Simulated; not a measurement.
# V_Cl(2) in AlCl₃: formation energy and charge states

A Cl vacancy (V_Cl(2)) in AlCl₃ (C2/m), in a supercell of 64 atoms. The total energies were computed with LDA. The number in brackets tells inequivalent sites apart, in the order of the run's input. Formation energies are given under Cl-rich conditions. Each straight piece belongs to one charge state, whose charge is the slope; dots mark the transition levels.

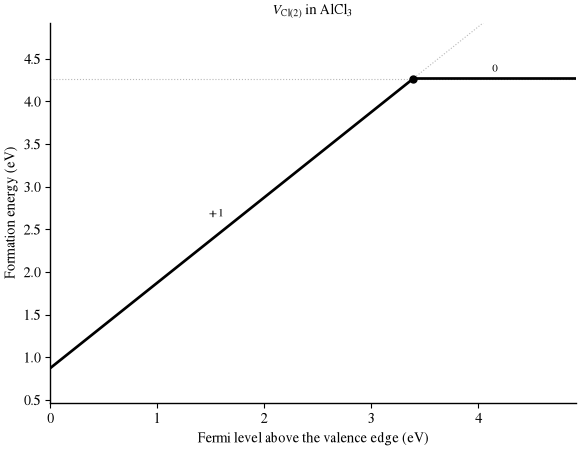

**Which charge state is the lowest with the Fermi level 2.9 eV above the valence edge, and what does the defect cost there?** +1, at 3.77 eV.

**Where is the level ε(+1/0)?** 3.39 eV above the valence edge, which is 1.52 eV below the conduction edge.

**Does it act as a donor or an acceptor when the Fermi level is in the middle of the gap?** As a donor: it is positively charged.

Charge states from +1 to 0 were run. The corrections for finite cell size reach 0.16 eV. LDA gives a gap of 4.91 eV, probably less than the measured one, and it can misplace deep levels by an eV or more. The host's structure is taken as given; whether AlCl₃ has it at room conditions isn't tested. Each limit is set by that element alone; where another compound of these elements is stable, the true range is narrower.

Wall times in the study that this comes from, which may hold more runs than are used here, all on 4 threads of Intel Xeon Platinum 8488C (Sapphire Rapids), shared host:

| run | level | formula | atoms | charge | k-mesh | cutoff | runs | wall time |
| --- | --- | --- | --- | --- | --- | --- | --- | --- |
| cell relaxation | LDA | AlCl3 | 8 | 0 | 6×6×5 | 420 eV | 1 | 12 s |
| SCF | LDA | AlCl3 | 8 | 0 | 6×6×5 | 420 eV | 1 | 1.8 s |
| SCF | LDA | AlCl3 | 64 | 0 | 1×1×1 | 420 eV | 1 | 2.7 s |
| relaxation of atoms | LDA | AlCl3 | 64 | 0 | 1×1×1 | 420 eV | 2 | 5.1 to 12 s each |
| relaxation of atoms | LDA | Al16Cl47 | 63 | +1 | 1×1×1 | 420 eV | 1 | 18 s |
| relaxation of atoms | LDA, spin-polarised | Al16Cl47 | 63 | 0 | 1×1×1 | 420 eV | 1 | 47 s |
| relaxation of atoms | LDA | AlCl3 | 16 | 0 | 2×2×1 | 420 eV | 1 | 1.4 s |
| SCF | LDA | Al16Cl47 | 63 | +1 | 1×1×1 | 420 eV | 1 | 6 s |
| SCF | LDA, spin-polarised | Al16Cl47 | 63 | 0 | 1×1×1 | 420 eV | 1 | 12 s |
| SCF and fields at the nuclei | LDA, spin-polarised | Al16Cl47 | 63 | 0 | 1×1×1 | 420 eV | 1 | 17 s |
| SCF | LDA | AlCl3 | 16 | 0 | 2×2×1 | 420 eV | 1 | 0.86 s |
| SCF and bands | LDA | AlCl3 | 8 | 0 | 6×6×5 | 420 eV | 1 | 5.9 s |
| place-levels (post-processing) | LDA | Al16Cl47 | 63 | 0 | – | – | 1 | 0.16 s |

Each time is that of one step. Some steps read the files of earlier runs, which need not all be listed here.
